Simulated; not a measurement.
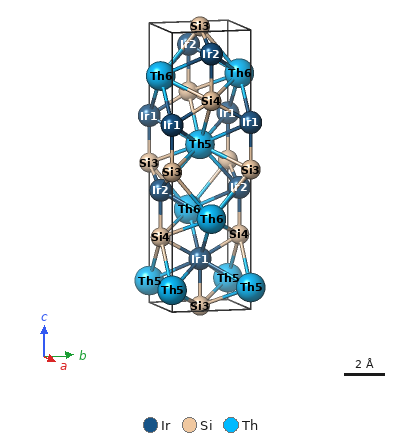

Figure 1. The input geometry (ball-and-stick view of the cell 2 times as large as that of the calculation, set on its symmetry axes, seen slightly off an axis; atoms are numbered from 1 in the order of the input). Near neighbours in the crystal (not all of them lie inside the picture): Ir has 3 Si at 2.40 to 2.42 Å and 6 Th at 3.10 to 3.23 Å; Si has 3 Ir at 2.40 to 2.42 Å and 6 Th at 3.16 to 3.24 Å; Th has 6 Ir at 3.10 to 3.23 Å and 6 Si at 3.16 to 3.24 Å.

**Run report: ThIrSi, geometry relaxation**

The run: geometry relaxation of ThIrSi (I4₁md, 6 atoms in the cell). Method and program: DFT PBE, scalar-relativistic, plane waves, PAW, no spin polarisation.

The structure derives from a Materials Project entry. It belongs to a series of runs on one base structure; here: volume 20.981 Å³/atom. Figures and captions count atoms from 1; the log counts them from 0 in places.

### The input
```yaml
crystal:
  lattice:
    - [-2.0921195017, 2.0921195017, 7.1904002584]
    - [2.0921195017, -2.0921195017, 7.1904002584]
    - [2.0921195017, 2.0921195017, -7.1904002584]
  atoms:
    - { symbol: Ir, position: [0.6687809501, 0.6687809501, 0.0] }
    - { symbol: Ir, position: [0.4187809501, 0.9187809501, 0.5] }
    - { symbol: Si, position: [0.5003067779, 0.5003067779, 0.0] }
    - { symbol: Si, position: [0.2503067779, 0.7503067779, 0.5] }
    - { symbol: Th, position: [0.077912272, 0.077912272, 0.0] }
    - { symbol: Th, position: [0.827912272, 0.327912272, 0.5] }
basis:
  ecutwfc: 420
  ecutrho_ratio: 4
kpoints:
  mp_grid: { grid: [8, 8, 8] }
hamiltonian:
  xc: pbe
scf:
  occupations: { method: gaussian, width: 0.05 }
output:
  forces: true
  stress: true
  eigenvalues: true
relax:
  f_tol: 0.01
  max_steps: 40
  cell: { stress_tol: 0.1, fix: [volume] }
```

Machine: 8 threads of Arm Neoverse V1, 24 GiB of memory available, shared host.

Launched with:
```bash
dft run input.yaml --threads 8 --pin off --max-ram 12288MiB --backend cpu --events-out ev --progress --plain --runs-dir out
```

### Output
```
basis.fft_grid_basis auto: the FFT boxes are laid along the combinations [[1, 0, 1], [0, 1, 1], [0, 0, 1]] of the cell's own vectors, 4.184, 4.184 and 7.775 Å long. The dense box has 30×30×54 points. Along the cell's own vectors, as sized, it would have 54×54×54, 3.24 times as many. Of the 8 symmetry operations that the crystal satisfies within crystal.symmetry.tolerance (time reversal apart; of a slab, those that keep its plane) the dense box along the cell's own vectors carries 8, and the one as laid loses 6 of those. basis.fft_grid_basis: typed keeps the cell's own vectors: state it where this run's energies or levels are differenced outside the engine with another run's, or held beside a run that keeps those vectors.
Engine: dft, aarch64-unknown-linux-gnu
Pseudopotentials: kind: paw
Pseudopotential: Ir, paw, valence charge 17, recommended cutoff 420 eV (normal), Ir.paw
Pseudopotential: Si, paw, valence charge 4, recommended cutoff 420 eV (normal), Si.paw
Pseudopotential: Th, paw, valence charge 12, recommended cutoff 420 eV (normal), Th.paw
Functional definition: PBE
  parameter kappa = 0.804
  parameter beta = 0.06672455060314922
  exchange = pbe_x(kappa = kappa, mu = beta*pi^2/3)
  correlation = pbe_c(beta = beta)
Crystal: 6 atoms, lattice volume = 125.888 Å³
Basis set: ecut = 420 eV, 2429 PW (Γ), FFT grids on a1+a3, a2+a3, a3, exchange–correlation on 60×60×108 points (8 copies of the dense FFT grid, shifted against one another)
Bands: 40, of which v1, the nominal top of the filled ones, is band 33 counted from 1 (32 counted from 0)
Symmetry: 8 space group operations
Space group: I41md (ITA 109), of the structure as read, at distance tolerance 5.0e-5 Å
k-points: 59 of 512 (time reversal used)
Non-local potential: Ir, projectors of the file, l = 0: 3, l = 1: 2, l = 2: 2, l = 3: 1
Non-local potential: Si, projectors of the file, l = 0: 2, l = 1: 2, l = 2: 2
Non-local potential: Th, projectors of the file, l = 0: 3, l = 1: 2, l = 2: 2, l = 3: 3
PAW form: soft (Blöchl's): semilocal exchange-correlation on the pseudo side does not see the compensation charge
PAW one-centre angular grid: Ir, 590 points (default); XC on 64 Gauss nodes
PAW one-centre angular grid: Si, 110 points (default); XC on 64 Gauss nodes
PAW one-centre angular grid: Th, 590 points (default); XC on 64 Gauss nodes
Initial density: superposition of atomic densities (neutral atoms: chi_scale 0, normalization atom), corrected by the library's trained network
Initial wavefunctions: pseudopotential atomic-orbital guess
Functional: x = pbe(κ = 0.804, μ = 0.2195149727645171), c = pbe(β = 0.06672455060314922)
SCF iter   1: F=—  HF=-51615.664557 eV  |F-HF|=—  |Δ(HF+E_count)|=         —  Δρ=5.73e-3  dr2=3.27e-2  ethr=1.77e-3  ⟨swp⟩=5.9  Hψ=9579  notcnv=0
preconditioner: auto → Kerker (q_TF=auto, 2.450 Å⁻¹)  [metal: Δε(μ)=0.009 eV  Ē_g=8.503 eV  σ=0.050 eV  W_gap=0.10  n_scr=32 (ndim 8)  ℏωp=22.4 eV  f_vac=0.000  D(μ)=4.94/eV (n_scr^D=42)]
SCF iter   2: F=—  HF=-51615.664379 eV  |F-HF|=—  |Δ(HF+E_count)|=   1.78e-4  Δρ=3.14e-3  dr2=1.07e-2  ethr=4.95e-5  ⟨swp⟩=2.6  Hψ=3904  notcnv=0  defer=129
SCF iter   3: F=—  HF=-51615.664034 eV  |F-HF|=—  |Δ(HF+E_count)|=   3.45e-4  Δρ=1.43e-3  dr2=3.19e-3  ethr=1.62e-5  ⟨swp⟩=2.2  Hψ=3306  notcnv=0  defer=129
SCF iter   4: F=—  HF=-51615.663648 eV  |F-HF|=—  |Δ(HF+E_count)|=   3.87e-4  Δρ=2.91e-4  dr2=1.85e-4  ethr=4.84e-6  ⟨swp⟩=2.1  Hψ=3002  notcnv=0  defer=129
SCF iter   5: F=—  HF=-51615.663621 eV  |F-HF|=—  |Δ(HF+E_count)|=   2.68e-5  Δρ=8.42e-5  dr2=7.70e-6  ethr=2.81e-7  ⟨swp⟩=2.2  Hψ=3078  notcnv=0  defer=129
SCF iter   6: F=—  HF=-51615.663627 eV  |F-HF|=—  |Δ(HF+E_count)|=   6.32e-6  Δρ=1.82e-5  dr2=5.37e-7  ethr=1.17e-8  ⟨swp⟩=2.1  Hψ=3682  notcnv=0  defer=129
SCF iter   7: F=-51615.663627 eV  HF=-51615.663627 eV  |F-HF|=4.90e-9  |Δ(HF+E_count)|=   3.99e-8  Δρ=3.59e-6  dr2=1.95e-8  ethr=1.52e-10  ⟨swp⟩=14.0  Hψ=11375  notcnv=0
SCF 1 converged in 7 iterations: F = -51615.663627 eV  dr2 = 1.95e-8
  greatest PAW one-centre occupation: 1.000 electrons in one spin orbital (limit 2), on the Ir atom at site 1 (counted from 0), in its partial waves of l = 0
relax step   1: F+E_penalty+E_count = -51615.66362715 eV  Δ(F+E_penalty+E_count) = +0.000e0 eV  max|allowed force component| = 8.082e-3 eV/Å  Δτ_max = 0.0000 Å  P = +0.576 GPa  Ω = 125.888 Å³  fix = [volume]  reactions: volume +0.576 GPa  (7 SCF iters, dr2 threshold 1.00e-7 eV, accepted)
Initial density: handed on by an earlier stage of this run
Initial wavefunctions: pseudopotential atomic-orbital guess (no wavefunctions were taken with the density)
iter 1 solved again at ethr=3.08e-7 eV; its pass at ethr=3.10e-3 eV (dr2=2.03e-4 eV) is discarded
SCF iter   1: F=—  HF=-51615.663620 eV  |F-HF|=—  |Δ(HF+E_count)|=         —  Δρ=3.58e-6  dr2=2.05e-8  ethr=3.08e-7  ⟨swp⟩=3.4  Hψ=15624  notcnv=0
eigensolver tolerance schedule: the retry pair's looser diagonalisation over-reported the residual by 9918.29 of it (diagonalisation noise at 62.05 of the residual, at the tolerance the schedule requests for it); recorded, not acted on — ethr = c·dr2/N_el stays at c = 1.0e-1
preconditioner: auto → Kerker (q_TF=auto, 2.450 Å⁻¹)  [metal: Δε(μ)=0.003 eV  Ē_g=8.513 eV  σ=0.050 eV  W_gap=0.03  n_scr=32 (ndim 8)  ℏωp=22.4 eV  f_vac=0.000  D(μ)=5.05/eV (n_scr^D=42)]
SCF iter   2: F=—  HF=-51615.663627 eV  |F-HF|=—  |Δ(HF+E_count)|=   7.00e-6  Δρ=2.26e-6  dr2=6.75e-9  ethr=3.10e-11  ⟨swp⟩=3.9  Hψ=6196  notcnv=0
SCF iter   3: F=—  HF=-51615.663627 eV  |F-HF|=—  |Δ(HF+E_count)|=  8.73e-10  Δρ=1.06e-6  dr2=1.92e-9  ethr=1.02e-11  ⟨swp⟩=2.0  Hψ=2577  notcnv=0
SCF iter   4: F=-51615.663627 eV  HF=-51615.663627 eV  |F-HF|=7.28e-11  |Δ(HF+E_count)|=  1.89e-10  Δρ=3.54e-7  dr2=1.33e-10  ethr=1.00e-12  ⟨swp⟩=7.9  Hψ=10863  notcnv=0
SCF 2 converged in 4 iterations: F = -51615.663627 eV  dr2 = 1.33e-10
relax step   2: F+E_penalty+E_count = -51615.66362716 eV  Δ(F+E_penalty+E_count) = -6.788e-9 eV  max|allowed force component| = 8.066e-3 eV/Å  Δτ_max = 0.0000 Å  P = +0.576 GPa  Ω = 125.888 Å³  fix = [volume]  reactions: volume +0.576 GPa  stress off target by 3.04e-2 GPa on what of the cell is left free  SCF on the basis re-selected at this cell (its energy is not comparable with the rows above)  (4 SCF iters)
```

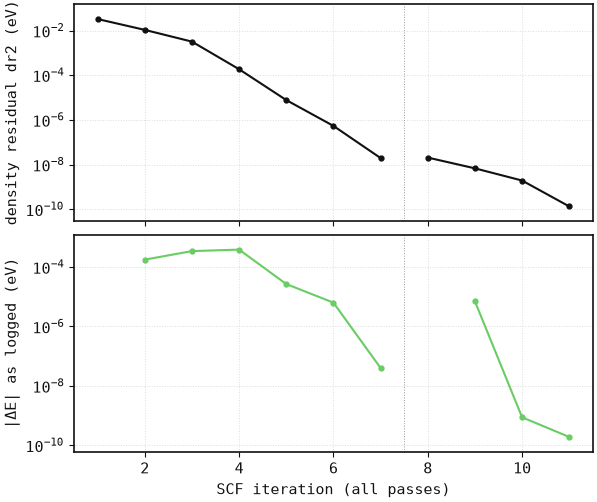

Figure 2. Convergence of the self-consistent field: density residual dr2 and size of the energy change against the SCF iteration. The dotted lines part the SCF passes of the relaxation: geometry steps, rejected trials and re-solves on a re-selected basis. The passes take 7 and 4 iterations.

```
basis re-selected at this cell: Δ(F+E_penalty+E_count) = -6.788e-9 eV, ΔP = -0.000 GPa vs the last step (what re-selecting the basis moved, of the pressure what is left beyond the Pulay correction that the steps carried, after the strain that the cell walked since its last selection, with what the two solves' SCF thresholds leave and, on support functions, any second-order correction that the steps lacked; it is no measure of the basis error at this ecutwfc). This SCF's stress stands 3.04e-2 GPa from its target on what of the cell is left free (relax.cell.stress_tol is 1.00e-1 GPa) and its largest allowed force component is 8.07e-3 eV/Å (relax.f_tol is 1.00e-2 eV/Å): within both
SCF converged after 4 iterations
Free energy (F): -51615.663627 eV
Harris-Foulkes:  -51615.663627 eV  (|F-HF|=7.28e-11)
Internal energy: -51615.657319 eV  (E = F + TS)
E sigma→0 (E₀):  -51615.660473 eV
Entropy (-TS):   -0.006309 eV (-1.051 meV/atom)
Fermi energy:    15.761243 eV
--- Per-component energies (eV) ---
  E_band       = -391.063636
  E_kinetic    = 1782.543821
  E_local      = -4542.500857  (includes V_loc(G=0)·N_el)
  E_nonlocal   = 515.027389
  E_hartree    = 1734.687127
  E_xc         = -1426.961216
  E_vxc        = -1052.496225  (∫ρ·V_xc dr)
  E_paw        = -43570.190826  (= ΣΔE_a)
  E_vpaw       = -563.012544  (= ΣTr[D̂ρ^β])
  E_aug_tail   = 0.000132  (compensation charges beyond the density's cutoff)
  E_ewald      = -6108.262887
  E_smearing   = -0.006309  (= −TS)
  E_closure    = -0.000000  (closes the sum)
  Σ components = -51615.663627   (vs F -51615.663627, Δ=0.00e0)
--- Forces (eV/Å), atoms counted from 1 ---
  atom   1  Ir    -0.00000000    -0.00000000    -0.00806564
  atom   2  Ir    -0.00000000     0.00000000    -0.00806564
  atom   3  Si     0.00000000     0.00000000     0.00197414
  atom   4  Si     0.00000000    -0.00000000     0.00197414
  atom   5  Th    -0.00000000     0.00000000     0.00609170
  atom   6  Th    -0.00000000    -0.00000000     0.00609170
  max |Σ_I F_I| component: 4.00e-7 eV/Å
--- Stress (GPa, compression-positive) ---
        0.561230       0.000000       0.000000
        0.000000       0.561230      -0.000000
        0.000000       0.000000       0.606852
  P = ⅓ Tr σ = 0.5764 GPa (5.764 kbar)
--- Band table (eV; the first three rows and the last of 59) ---
  k-point 0: bands = ["-75.9404", "-75.9404", "-32.9225", "-32.9175", "-32.9121", "-32.9121", "-32.7661", "-32.7661", "-23.5607", "-23.5346", "-1.9627", "-1.4222", "-1.4222", "-1.3843", "-1.3843", "-1.3353", "5.8610", "7.8623", "10.2884", "10.9932", "11.8281", "11.8281", "11.9789", "12.3488", "12.8495", "12.8495", "12.8568", "13.2141", "13.4869", "15.1789", "15.1789", "15.6195", "16.1688", "16.1688", "16.2097", "16.2318", "17.6984", "17.6984", "18.0751", "18.1251"]
  k-point 1: bands = ["-75.9404", "-75.9404", "-32.9221", "-32.9176", "-32.9126", "-32.9126", "-32.7665", "-32.7664", "-23.5558", "-23.5327", "-1.9152", "-1.4961", "-1.4788", "-1.4727", "-1.4359", "-1.3285", "6.2543", "7.8827", "10.5346", "11.1290", "11.5269", "11.7455", "12.0538", "12.3237", "12.6876", "12.8920", "13.0990", "13.2019", "13.4525", "14.4993", "15.0573", "15.7768", "15.8482", "16.2568", "16.4463", "16.5347", "17.6099", "17.7332", "18.0129", "18.1544"]
  k-point 2: bands = ["-75.9404", "-75.9404", "-32.9213", "-32.9179", "-32.9135", "-32.9135", "-32.7673", "-32.7671", "-23.5445", "-23.5286", "-1.8124", "-1.6566", "-1.6144", "-1.5958", "-1.5435", "-1.3486", "7.0291", "7.8843", "10.7225", "11.1688", "11.5082", "11.8726", "11.9649", "12.2923", "12.7629", "12.9277", "13.0553", "13.3498", "13.9205", "14.2588", "14.4909", "15.1801", "15.6290", "15.9771", "16.8270", "16.8674", "17.6260", "17.6532", "17.8906", "18.0516"]
  k-point 58: bands = ["-75.9404", "-75.9404", "-32.9200", "-32.9200", "-32.9121", "-32.9121", "-32.7661", "-32.7661", "-23.5477", "-23.5477", "-1.6686", "-1.6686", "-1.4448", "-1.4448", "-1.3611", "-1.3611", "6.7492", "6.7492", "10.6705", "10.6705", "11.6827", "11.6827", "12.3533", "12.3533", "13.0260", "13.0260", "13.0746", "13.0746", "14.1616", "14.1616", "15.1453", "15.1453", "16.1544", "16.1544", "16.5142", "16.5142", "17.8078", "17.8078", "18.0971", "18.0971"]
--- Relaxed structure (1 steps of the walk, 1 accepted, 1 SCFs on fresh bases) ---
  F+E_penalty+E_count = -51615.66362716 eV   max|allowed force component| = 8.066e-3 eV/Å   (the final SCF, on the basis selected at the relaxed cell)
  cell:  # Å, volume = 125.8885 Å³
    - [-2.0921195017, 2.0921195017, 7.1904002584]
    - [2.0921195017, -2.0921195017, 7.1904002584]
    - [2.0921195017, 2.0921195017, -7.1904002584]
  atoms:
    - { symbol: Ir, position: [0.6687809501, 0.6687809501, 0.0] }
    - { symbol: Ir, position: [0.4187809501, 0.9187809500999999, 0.4999999999999999] }
    - { symbol: Si, position: [0.5003067779, 0.5003067779, 0.0] }
    - { symbol: Si, position: [0.2503067779, 0.7503067778999999, 0.49999999999999994] }
    - { symbol: Th, position: [0.077912272, 0.077912272, 0.0] }
    - { symbol: Th, position: [0.8279122719999998, 0.327912272, 0.5] }
```

### Trajectory as extended XYZ (Å, eV, eV/Å), 2 frames, from step=1 to step=2
```
6
Lattice="-2.0921 2.0921 7.1904 2.0921 -2.0921 7.1904 2.0921 2.0921 -7.1904" Properties=species:S:1:pos:R:3:forces:R:3 step=1 energy=-51615.66363 pressure_GPa=0.58
Ir    0.0000    0.0000    9.6176    0.0000   0.0000  -0.0081
Ir    2.0921    0.0000    6.0224    0.0000   0.0000  -0.0081
Si    0.0000    0.0000    7.1948    0.0000   0.0000   0.0020
Si    2.0921    0.0000    3.5996    0.0000   0.0000   0.0020
Th    0.0000    0.0000    1.1204    0.0000   0.0000   0.0061
Th    0.0000    2.0921    4.7156    0.0000   0.0000   0.0061
6
Lattice="-2.0921 2.0921 7.1904 2.0921 -2.0921 7.1904 2.0921 2.0921 -7.1904" Properties=species:S:1:pos:R:3:forces:R:3 step=2 energy=-51615.66363 pressure_GPa=0.58
Ir    0.0000    0.0000    9.6176    0.0000   0.0000  -0.0081
Ir    2.0921    0.0000    6.0224    0.0000   0.0000  -0.0081
Si    0.0000    0.0000    7.1948    0.0000   0.0000   0.0020
Si    2.0921    0.0000    3.5996    0.0000   0.0000   0.0020
Th    0.0000    0.0000    1.1204    0.0000   0.0000   0.0061
Th    0.0000    2.0921    4.7156    0.0000   0.0000   0.0061
```

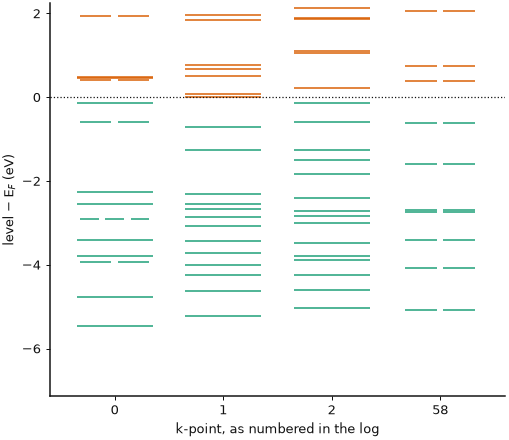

Figure 3. Kohn–Sham levels near the Fermi level (dotted) at the few k-points that the log prints; levels within 0.02 eV of each other stand side by side. The system is metallic on the full mesh.

### Results in brief

```json
{"quantity": "outcome", "value": "converged"}
{"quantity": "space group (tolerance 0.01 Å)", "value": "I4₁md (109)"}
{"quantity": "electrons treated", "value": "66"}
{"quantity": "free energy", "value": "−51615.6636 eV"}
{"quantity": "Fermi energy", "value": "15.761 eV"}
{"quantity": "gap on the k-point mesh", "value": "none (metallic)"}
{"quantity": "pressure", "value": "0.58 GPa"}
{"quantity": "final volume", "value": "125.89 Å³"}
{"quantity": "largest force (length of the vector) at the end", "value": "0.008 eV/Å"}
{"quantity": "final cell", "value": "a = 7.775 Å, b = 7.775 Å, c = 7.775 Å, α = 148.78°, β = 148.78°, γ = 44.73°"}
{"quantity": "wall time", "value": "9.7 s (CPU time 74 s)"}
{"quantity": "peak memory", "value": "0.69 GiB"}
```

### Remarks

Spin–orbit coupling is left out, which matters for Ir and Th.
